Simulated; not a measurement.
# Spin waves in Fe₃Ge

Fe₃Ge (space group Pm3̄m, No. 221), a = 3.661 Å. Magnons computed with PBEsol, from exchange couplings between the atomic moments.

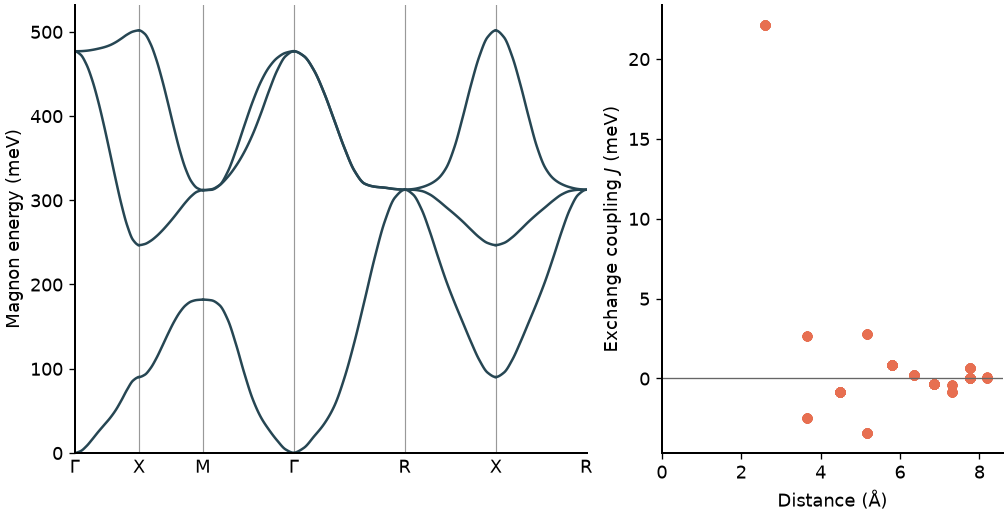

The order computed is ferromagnetic, with moments of 2.21 μB on Fe. Of the magnetic orders that were compared for this material it has the lowest energy; the real crystal may still order differently. Three branches, one for each magnetic atom of the cell, reach up to 501.7 meV, at X. From Γ towards X the energy starts as the square of the wavevector, as it should in a ferromagnet. The right-hand panel shows the strongest couplings. The largest, 22.1 meV between Fe atoms 2.59 Å apart, favours parallel moments. Energies are minus the sum of J e·e′ over all pairs, each counted twice, with unit vectors e. The calculation is adiabatic: no gap from magnetic anisotropy, and no damping, which in a metal can wash out the upper branches.

Whether Fe₃Ge takes this structure at room conditions isn't tested here.

Run time: 13 min on 2 threads of Arm Neoverse V1, shared host (SCF, exchange couplings and bands, from a saved state, PBEsol, spin-polarised, Fe3Ge, 4 atoms, k-mesh 10×10×10, cutoff 420 eV). The earlier runs whose files it reads are not counted.
